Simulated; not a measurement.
## What other settings do to the phonons of CoH3 (Pm-3m)

Which inputs matter for the phonons of CoH3 (Pm-3m), and which break the run?

Calculated with an electronic-structure code; DFT PBE, scalar-relativistic, plane waves, norm-conserving pseudopotentials.

## 1. Set-up

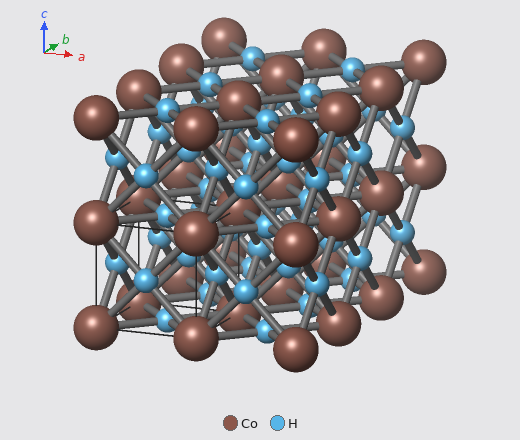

Start, viewed slightly off an axis; cobalt brown, hydrogen blue. 2×3×2 cells are drawn. Some periodic images of atoms are drawn too.

As a file:

```cif
data_structure
_symmetry_space_group_name_H-M 'Pm-3m'
_symmetry_Int_Tables_number 221
_cell_length_a 2.6122
_cell_length_b 2.6122
_cell_length_c 2.6122
_cell_angle_alpha 90.000
_cell_angle_beta 90.000
_cell_angle_gamma 90.000
_cell_volume 17.82
loop_
_atom_site_label
_atom_site_type_symbol
_atom_site_symmetry_multiplicity
_atom_site_Wyckoff_symbol
_atom_site_fract_x
_atom_site_fract_y
_atom_site_fract_z
_atom_site_occupancy
Co1 Co 1 a 0.00000 0.00000 0.00000 1
H1 H 3 c 0.00000 0.50000 0.50000 1
```

## 2. Zone-centre response

The cell comes from relaxations at this level that are not shown. The zone centre is the only wavevector solved here; it holds the modes that light can see, as far as symmetry allows. No field response is asked, since the mesh shows no gap.

File input.yaml:

```yaml
crystal:
  lattice:
    - [2.6121745813, 0.0, 0.0]
    - [0.0, 2.6121745813, 0.0]
    - [0.0, 0.0, 2.6121745813]
  atoms:
    - { symbol: Co, position: [0.0, 0.0, 0.0] }
    - { symbol: H, position: [0.0, 0.5, 0.5] }
    - { symbol: H, position: [0.5, 0.0, 0.5] }
    - { symbol: H, position: [0.5, 0.5, 0.0] }
kpoints:
  mp_grid: { grid: [16, 16, 16] }
hamiltonian:
  xc: pbe
  pseudopotentials: { kind: nc }
scf:
  occupations: { method: methfessel_paxton, width: 0.2 }
output:
  eigenvalues: true
phonons:
  method: dfpt
```

Run with:

```
dft run input.yaml --threads 4 --pin off --max-ram 7168MiB --backend cpu --events-out ev --progress --plain --runs-dir out
```

Numbers of over 12 decimals in the logs are rounded to 6 here.

The program printed:

```text
zone centre: on kpoints.mp_grid the ground state, and the responses unless they are solved on pairs of k-points, stand on 729 of the mesh's 4096 k-points, reduced under 8 symmetry operations, with k and −k counted as one. Each operation leaves every solved displacement unchanged or reverses it
Engine: dft, aarch64-unknown-linux-gnu
Pseudopotentials: kind: nc
Pseudopotential: Co, nc, valence charge 17, recommended cutoff 1306.14654 eV (normal), Co.nc.paw (PseudoDojo's, or run here from an input of PseudoDojo's: the run reads no file of this project's for it)
Pseudopotential: H, nc, valence charge 1, recommended cutoff 979.609905 eV (normal), H.nc.paw
Functional definition: PBE
  parameter kappa = 0.804
  parameter beta = 0.066725
  exchange = pbe_x(kappa = kappa, mu = beta*pi^2/3)
  correlation = pbe_c(beta = beta)
Crystal: 4 atoms, lattice volume = 17.824 Å³
Basis set: ecut = 1306.14654 eV, 1935 PW (Γ), exchange–correlation on 64×64×64 points (8 copies of the dense FFT grid, shifted against one another)
Bands: 14, of which v1, the nominal top of the filled ones, is band 10 counted from 1 (9 counted from 0)
Symmetry: 48 space group operations
k-points: 729 of 4096 (irreducible under 8 space group operations)
Non-local potential: Co, projectors of the file, l = 0: 2, l = 1: 2, l = 2: 2
Non-local potential: H, projectors of the file, l = 0: 2, l = 1: 1
Initial density: superposition of atomic densities (chi_scale 0.1, normalization cell, long waves kept (reshape's long-wave potential 0.00 eV rms))
Initial wavefunctions: pseudopotential atomic-orbital guess
Functional: x = pbe(κ = 0.804, μ = 0.219515), c = pbe(β = 0.066725)
SCF iter   1: F=—  HF=-4210.979932 eV  |F-HF|=—  |Δ(HF+E_count)|=         —  Δρ=8.76e-2  dr2=2.99e-1  ethr=3.10e-3  ⟨swp⟩=5.4  Hψ=48631  notcnv=0
preconditioner: auto → none  [metal: Δε(μ)=0.042 eV  Ē_g=10.473 eV  σ=0.200 eV  W_gap=0.18  n_scr=6 (ndim 8)  ℏωp=30.5 eV  f_vac=0.000  D(μ)=0.69/eV (n_scr^D=6)  sad-step TF]
SCF iter   2: F=—  HF=-4210.932120 eV  |F-HF|=—  |Δ(HF+E_count)|=   4.78e-2  S|Δr|=    0.00e0  Δρ=4.80e-2  dr2=9.92e-2  ethr=1.50e-3  ⟨swp⟩=1.0  Hψ=16038  notcnv=0
SCF iter   3: F=—  HF=-4210.971788 eV  |F-HF|=—  |Δ(HF+E_count)|=   3.97e-2  S|Δr|=    0.00e0  Δρ=4.80e-2  dr2=3.18e-1  ethr=4.96e-4  ⟨swp⟩=2.0  Hψ=19111  notcnv=0  defer=1  recentre
SCF iter   4: F=—  HF=-4210.915488 eV  |F-HF|=—  |Δ(HF+E_count)|=   5.63e-2  S|Δr|=    0.00e0  Δρ=7.98e-3  dr2=4.77e-3  ethr=4.96e-4  ⟨swp⟩=2.6  Hψ=22105  notcnv=0
SCF iter   5: F=—  HF=-4210.915369 eV  |F-HF|=—  |Δ(HF+E_count)|=   1.19e-4  S|Δr|=    0.00e0  Δρ=2.86e-4  dr2=7.36e-6  ethr=2.39e-5  ⟨swp⟩=2.1  Hψ=14600  notcnv=0
SCF iter   6: F=—  HF=-4210.915371 eV  |F-HF|=—  |Δ(HF+E_count)|=   2.37e-6  S|Δr|=    0.00e0  Δρ=6.18e-5  dr2=2.01e-7  ethr=3.68e-8  ⟨swp⟩=2.2  Hψ=16949  notcnv=0
SCF iter   7: F=—  HF=-4210.915366 eV  |F-HF|=—  |Δ(HF+E_count)|=   5.48e-6  S|Δr|=    0.00e0  Δρ=7.42e-6  dr2=3.30e-9  ethr=1.00e-9  ⟨swp⟩=2.2  Hψ=14860  notcnv=0
SCF iter   8: F=—  HF=-4210.915366 eV  |F-HF|=—  |Δ(HF+E_count)|=  6.90e-10  S|Δr|=    0.00e0  Δρ=6.41e-7  dr2=3.37e-11  ethr=1.65e-11  ⟨swp⟩=2.2  Hψ=16606  notcnv=0
SCF iter   9: F=-4210.915366 eV  HF=-4210.915366 eV  |F-HF|=1.82e-12  |Δ(HF+E_count)|=    0.00e0  S|Δr|=    0.00e0  Δρ=1.02e-7  dr2=3.23e-13  ethr=1.00e-12  ⟨swp⟩=7.4  Hψ=57301  notcnv=0
SCF 1 converged in 9 iterations: F = -4210.915366 eV  dr2 = 3.23e-13
DFPT response loops at Γ: preconditioner auto → Kerker (q_TF=auto, 2.781 Å⁻¹) (partly filled bands, converged f_vac=0.000); β = 1.00, the filter's whole step (`scf.mixing.beta` (0.50) is not read by the response loops under this deck's `scf.mixing.preconditioner`; to damp them name `kerker` or `kerker_dos`, under which they read `scf.mixing.beta`, and type it under 1.00, their step now; both keys bind the ground state too); Broyden in place of MSR1
SCF converged after 9 iterations
Stability not checked: this state was not tested for a lower state beside it, because cold or Methfessel-Paxton smearing, or corrected tetrahedra, fill the levels in a way that the test cannot read (fill_not_monotonic; see scf.lower_state_search)
Free energy (F): -4210.915366 eV
Harris-Foulkes:  -4210.915366 eV  (|F-HF|=1.82e-12)
Internal energy: -4210.916673 eV  (E = F + TS)
E sigma→0 (E₀):  -4210.915693 eV
Entropy (-TS):   0.001307 eV (0.327 meV/atom)
Fermi energy:    14.125339 eV
Step filling:    the computed levels leave a gap of 0.0365 eV = 0.2 smearing widths at the electron count; against every level under it full and every level over it empty, smearing changes F+E_penalty+E_count by +0.384 meV and its σ→0 estimate by +0.057 meV
--- Per-component energies (eV) ---
  E_band       = -309.446372
  E_kinetic    = 1893.223199
  E_local      = -3596.802477  (includes V_loc(G=0)·N_el)
  E_nonlocal   = -520.492405
  E_hartree    = 1262.683905
  E_xc         = -792.593206
  E_vxc        = -610.742522  (∫ρ·V_xc dr)
  E_ewald      = -2456.935688
  E_smearing   = 0.001307  (= −TS)
  E_closure    = 0.000000  (closes the sum)
  Σ components = -4210.915366   (vs F -4210.915366, Δ=0.00e0)
--- Band table (eV; the first three rows and the last of 729) ---
  k-point 0: bands = [... 6 lower, 9.4134, 13.2515, 13.2515, 13.2515, 19.9587, 19.9587, 24.4664, 24.4664]
  k-point 1: bands = [... 6 lower, 9.4574, 13.2061, 13.2061, 13.2547, 19.4038, 19.8850, 24.5995, 24.5995]
  k-point 2: bands = [... 6 lower, 9.5860, 13.0801, 13.0801, 13.2636, 18.1975, 19.6706, 24.9888, 24.9888]
  k-point 728: bands = [... 6 lower, 7.7665, 13.8564, 13.8564, 18.3204, 18.3204, 18.3204, 19.1189, 19.1189]
--- Phonons (Γ-DFPT): 3 representative perturbations + reference, on 729 of 4096 k-points (Σ response iterations 10) ---
  k mesh reduced under 8 symmetry operations, with k and −k counted as one. Each operation leaves every solved displacement unchanged or reverses it
  ASR residual: 2.008e-4 → 0.000e0 eV/Å²; symmetrization residual: 9.097e-6 eV/Å²
  ASR residual per site (eV/Å²): 2.01e-4 6.68e-6 6.68e-6 6.68e-6
  Γ frequencies (cm⁻¹): -352.32 -352.32 -352.32 0.00 0.00 0.00 198.14 198.14 198.14 1049.35 1049.35 1049.35
  non-analytic LO–TO correction: not included (Born effective charges unavailable; polar crystals: no LO–TO splitting at Γ)
```

The job ended after 59 s (4 threads of Arm Neoverse V1, shared host; peak memory 2.1 GiB).

This run has no spin polarisation, although Co can carry a moment.

This step gave:

* volume per atom: 4.456 Å³
* gap on the k-mesh: 0 eV
* sum-rule residual before enforcement: 2.01e-4 eV/Å²
* point group: m-3m
* highest optical mode at the zone centre (no LO-TO term): 1049 cm⁻¹
* lowest optical zone-centre mode: -352.3 cm⁻¹

Patterns of degenerate modes are one choice out of their space. The modes at Γ (shares of kinetic energy by element, %) (negative means imaginary):

| mode | frequency (cm⁻¹) | symmetry | Co % | H % |
| --- | --- | --- | --- | --- |
| 1 | -352.3 | T1u | 5 | 95 |
| 2 | -352.3 | T1u | 5 | 95 |
| 3 | -352.3 | T1u | 5 | 95 |
| 4 | 0.0 | acoustic | 95 | 5 |
| 5 | 0.0 | acoustic | 95 | 5 |
| 6 | 0.0 | acoustic | 95 | 5 |
| 7 | 198.1 | T2u | 0 | 100 |
| 8 | 198.1 | T2u | 0 | 100 |
| 9 | 198.1 | T2u | 0 | 100 |
| 10 | 1049.3 | T1u | 0 | 100 |
| 11 | 1049.3 | T1u | 0 | 100 |
| 12 | 1049.3 | T1u | 0 | 100 |

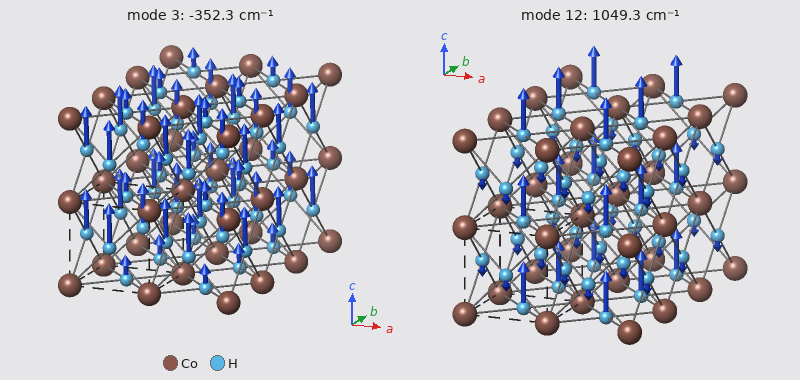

Displacement patterns of modes 3 and 12 at Γ; arrows are exaggerated. 2×3×2 cells are drawn. Some periodic images of atoms are drawn too.

Before it was imposed, the acoustic sum rule was missed by 2.0e-4 eV/Å². Small misses are needed for a sound result but don't prove that mesh and cutoff are converged. The lowest optical mode is imaginary, 352.3i cm⁻¹, so the energy falls along it.

## 3. Test: Raman by displacements

The change under test: Raman by displacements. Against the base run the input also has a cap on SCF iterations.

input.yaml, as its differences from that of step 2:

```diff
@@ -17,2 +17,3 @@
   occupations: { method: methfessel_paxton, width: 0.2 }
+  max_iter: 90
 output:
@@ -20,2 +21,4 @@
 phonons:
-  method: dfpt
+  method: fd
+  supercell: [1, 1, 1]
+  raman: true
```

The program printed:

```text
Error: invalid value for `phonons.raman`: set with method: fd — Raman tensors are formed of the response to a field inside a basis, which finite displacements do not solve; remove raman or use method: dfpt
```

Run time: 0.02 s. Hardware: 4 threads; peak memory 0.031 GiB.

The program refused the input before any cycle.

The program's message: “Error: invalid value for `phonons.raman`: set with method: fd — Raman tensors are formed of the response to a field inside a basis, which finite displacements do not solve; remove raman or use method: …”

The fault put into the input: Raman tensors asked of finite displacements.

## 4. Test: shifted k mesh

The change under test: shifted k mesh. A shifted mesh samples other points and can lower the symmetry. Against the base run the input also has a 2×2×2 q mesh.

input.yaml, the sections that differ from step 3:

```yaml
kpoints:
  mp_grid: { grid: [16, 16, 16], shift: [0.5, 0.5, 0.5] }
scf:
  occupations: { method: methfessel_paxton, width: 0.2 }
phonons:
  method: dfpt
  qmesh: [2, 2, 2]
  temperatures: { t_max: 1000, t_step: 50 }
  qpath:
    path:
      - [[0.0, 0.0, 0.0], [0.0, 0.5, 0.0], [0.5, 0.5, 0.0], [0.0, 0.0, 0.0], [0.5, 0.5, 0.5], [0.0, 0.5, 0.0]]
      - [[0.5, 0.5, 0.5], [0.5, 0.5, 0.0]]
    npoints: 10
# crystal, hamiltonian, output: as in step 3
```

The program printed:

```text
[...]
Crystal: 4 atoms, lattice volume = 17.824 Å³
Basis set: ecut = 1306.14654 eV, 1935 PW (Γ), exchange–correlation on 64×64×64 points (8 copies of the dense FFT grid, shifted against one another)
Bands: 14, of which v1, the nominal top of the filled ones, is band 10 counted from 1 (9 counted from 0)
Symmetry: 48 space group operations
k-points: 120 of 4096
[...]
SCF iter   1: F=—  HF=-4210.980471 eV  |F-HF|=—  |Δ(HF+E_count)|=         —  Δρ=8.81e-2  dr2=2.99e-1  ethr=3.10e-3  ⟨swp⟩=5.4  Hψ=8034  notcnv=0
[...]
SCF iter   9: F=-4210.915906 eV  HF=-4210.915906 eV  |F-HF|=1.82e-12  |Δ(HF+E_count)|=  6.64e-11  S|Δr|=    0.00e0  Δρ=4.81e-8  dr2=6.39e-14  ethr=1.00e-12  ⟨swp⟩=8.0  Hψ=9544  notcnv=0
SCF 1 converged in 9 iterations: F = -4210.915906 eV  dr2 = 6.39e-14
k-points: 165 of 4096
[...]
iter 1 solved again at ethr=1.62e-8 eV; its pass at ethr=3.10e-3 eV (dr2=3.25e-6 eV) is discarded
[...]
SCF iter   6: F=-4210.915366 eV  HF=-4210.915366 eV  |F-HF|=1.82e-12  |Δ(HF+E_count)|=  3.91e-11  S|Δr|=    0.00e0  Δρ=4.52e-7  dr2=7.29e-12  ethr=1.00e-12  ⟨swp⟩=2.6  Hψ=8429  notcnv=0
SCF 2 converged in 6 iterations: F = -4210.915366 eV  dr2 = 7.29e-12
phonons: the bands overlap, so this run is a metal and interpolates without the dipole-dipole term. If the crystal is really an insulator or semiconductor, its LO-TO splitting is missing
NSCF: frozen V_eff on 120 k-points
[...]
DFPT response loops at q = (0, 0, 0) (fractional): preconditioner auto → Kerker (q_TF=auto, 2.781 Å⁻¹) (partly filled bands, converged f_vac=0.000); β = 1.00, the filter's whole step (`scf.mixing.beta` (0.50) is not read by the response loops under this deck's `scf.mixing.preconditioner`; to damp them name `kerker` or `kerker_dos`, under which they read `scf.mixing.beta`, and type it under 1.00, their step now; both keys bind the ground state too); Broyden in place of MSR1
[...]
SCF converged after 9 iterations
[...]
Free energy (F): -4210.915906 eV
[...]
Internal energy: -4210.917938 eV  (E = F + TS)
E sigma→0 (E₀):  -4210.916414 eV
Entropy (-TS):   0.002032 eV (0.508 meV/atom)
Fermi energy:    14.118778 eV
[...]
--- Band table (eV; the first three rows and the last of 120) ---
  k-point 0: bands = [... 6 lower, 9.4234, 13.2223, 13.2307, 13.2307, 19.7176, 19.7176, 24.2481, 24.7873]
  k-point 1: bands = [... 6 lower, 9.5103, 13.1348, 13.1401, 13.2357, 18.8011, 19.6016, 24.1985, 25.0201]
  k-point 2: bands = [... 6 lower, 9.6776, 12.9772, 12.9784, 13.2474, 17.5359, 19.3703, 24.4941, 25.4788]
  k-point 119: bands = [... 6 lower, 7.8059, 13.7899, 13.7899, 17.3375, 18.0036, 18.0036, 19.5659, 19.5659]
--- Phonons (Γ-DFPT): 3 representative perturbations + reference (Σ response iterations 9) ---
  ASR residual: 1.387e-5 → 0.000e0 eV/Å²; symmetrization residual: 8.219e-7 eV/Å²
  ASR residual per site (eV/Å²): 1.39e-5 2.22e-6 2.22e-6 2.22e-6
[...]
--- Phonons (arbitrary-q DFPT): 4 irreducible q on the 2×2×2 mesh ---
  q = [0.0000, 0.0000, 0.0000] (star 1, of the zone-centre solve; hermiticity 4.67e-7, symmetrization 3.76e-14): -353.08 -353.08 -353.08 -0.00 0.00 0.00 198.52 198.52 198.52 1049.30 1049.30 1049.30
  q = [0.0000, 0.0000, -0.5000] (star 3, 7 solved perturbations in 3136 linear systems a pass and spin channel, the states on 512 of 4096 k-point pairs; hermiticity 3.23e-8, symmetrization 1.62e-8, the responses' own estimated error 1.1e-5 eV/Å²): -179.68 -179.68 264.53 264.53 319.75 341.16 341.16 447.26 941.17 975.46 994.62 994.62
[...]
sum rule: each row above includes the acoustic sum rule's correction from the zone centre's row sums; it moved no ω² by more than (0.77 cm⁻¹)²
  mesh force constants: q→R imaginary residual 3.07e-18; ASR residual 1.387e-5 → 0.000e0 eV/Å²; symmetrization residual 1.599e-14 eV/Å²
  interpolated dispersion: 62 rows × 12 modes
  density of states and harmonic sums: on the 24×24×24 q-mesh, interpolated from the force constants of a 2×2×2 supercell (no non-analytic term)
  largest difference from the sums on the solved wave vectors: F 3.93e-2 eV, S 4.41e-5 and C_V 2.53e-5 eV/K
  zero-point energy: 0.364081 eV/cell   skipped modes (ω ≤ 0): 1016, of them read as no rigid motion or as one in doubt: 1013 (2.195e0 modes/cell left out, lowest -559.22 cm⁻¹)   left out of the sums: 1.83e-1 of the cell's modes: C_V's classical limit lies that fraction below 3 k_B per atom; for a crystal, a wire or a layer, F and S can be off by more, and a phonons.interpolated_qmesh denser along its periods is the remedy for the sampling
```

Run time: 2.7 min. Hardware: 4 threads; peak memory 1.6 GiB.

Numbers from this step:

- sum-rule residual before enforcement: 1.39e-5 eV/Å²
- lowest frequency on the path: -559.2 cm⁻¹
- highest frequency on the path or at a solved wavevector: 1245 cm⁻¹
- lowest optical zone-centre mode: -353.1 cm⁻¹
- lowest mode on the q mesh (acoustic modes at Γ apart): -559.2 cm⁻¹

Frequencies (cm⁻¹) solved at each irreducible wavevector; negative means imaginary. Frequencies by wavevector, by row:

| q in reciprocal lattice units | star | mode 1 | mode 2 | mode 3 | mode 4 | mode 10 | mode 11 | mode 12 |
| --- | --- | --- | --- | --- | --- | --- | --- | --- |
| 0 0 0 | 1 | -353.1 | -353.1 | -353.1 | 0 | 1049 | 1049 | 1049 |
| 0 0 -0.5 | 3 | -179.7 | -179.7 | 264.5 | 264.5 | 975.5 | 994.6 | 994.6 |
| 0 -0.5 -0.5 | 3 | -312.6 | 136.7 | 235.8 | 235.8 | 949.7 | 1033 | 1245 |
| -0.5 -0.5 -0.5 | 1 | -559.2 | -559.2 | -559.2 | 233.1 | 838.9 | 838.9 | 1143 |

Patterns of degenerate modes are one choice out of their space. The modes at Γ (shares of kinetic energy by element, %) (negative means imaginary):

| mode | frequency (cm⁻¹) | symmetry | Co % | H % |
| --- | --- | --- | --- | --- |
| 1 | -353.1 | T1u | 5 | 95 |
| 2 | -353.1 | T1u | 5 | 95 |
| 3 | -353.1 | T1u | 5 | 95 |
| 4 | 0.0 | acoustic | 95 | 5 |
| 5 | 0.0 | acoustic | 95 | 5 |
| 6 | 0.0 | acoustic | 95 | 5 |
| 7 | 198.5 | T2u | 0 | 100 |
| 8 | 198.5 | T2u | 0 | 100 |
| 9 | 198.5 | T2u | 0 | 100 |
| 10 | 1049.3 | T1u | 0 | 100 |
| 11 | 1049.3 | T1u | 0 | 100 |
| 12 | 1049.3 | T1u | 0 | 100 |

With shifted k mesh the modes at Γ move by up to 0.8 cm⁻¹.

(Continued in part 2 of 2.)

[Logs are printed without paths, hosts, clocks, repeated set-up lines and the standing remarks that a program may print on its own settings, such as how far it seeks lower states.]

[Hosts, paths, dates, database ids (printed as entryN), source tags and the programs' standing remarks are cut or masked in the printed files.]
